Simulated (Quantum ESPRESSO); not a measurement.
# The Ti K edge of TiAg

TiAg, tetragonal, space group P4/mmm (No. 123); a = 2.902 Å and c = 4.077 Å. Nearest to the absorbing atom are eight Ag at 2.89 Å and four Ti at 2.90 Å. The Ti K edge was computed with LDA in Quantum ESPRESSO's XSpectra, from dipole transitions into the empty bands. One of the 8 atoms of the repeated cell carries a core hole, and the excited electron sits in the lowest empty state. The lines are broadened by a Lorentzian of 0.47 eV half width that widens to 1.75 eV at 25 eV.

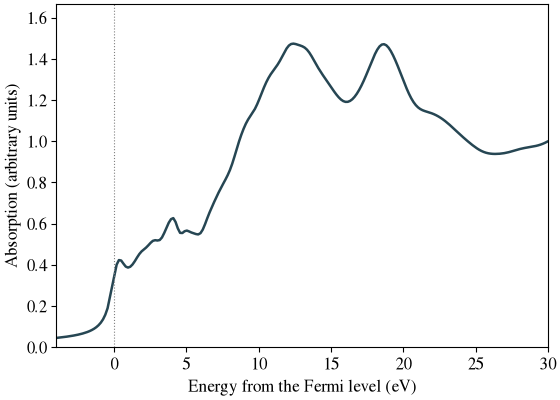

## Read from the plot

1. At what energy does the curve first reach half of its greatest height?
2. Which states does this edge probe?

## Answers

1. At about 7.1 eV.
2. Since the electron starts in a 1s level, only empty states of p character at the Ti atom show.

Quadrupole transitions into the 3d states, which add to the pre-edge, are left out. The holes repeat every 5.8 Å, close enough that they may still act on each other.

Wall times of the underlying runs (LDA, TiAg, cutoff 45 Ry), all on 4 MPI ranks of Arm Neoverse V1, shared host:

| program | run | atoms | k-mesh | core hole | wall time |
| --- | --- | --- | --- | --- | --- |
| Quantum ESPRESSO's pw.x | SCF | 2 | 9×9×7 | – | 5 s |
| Quantum ESPRESSO's pw.x | SCF | 8 | 6×6×6 | XCH | 2 min |
| Quantum ESPRESSO's xspectra.x | absorption spectrum | 8 | 6×6×6 | XCH | 3.3 min |

Each time is that of one step. Some steps read the files of earlier runs, which need not all be listed here.

[This study's Quantum ESPRESSO runs used version 7.5.]
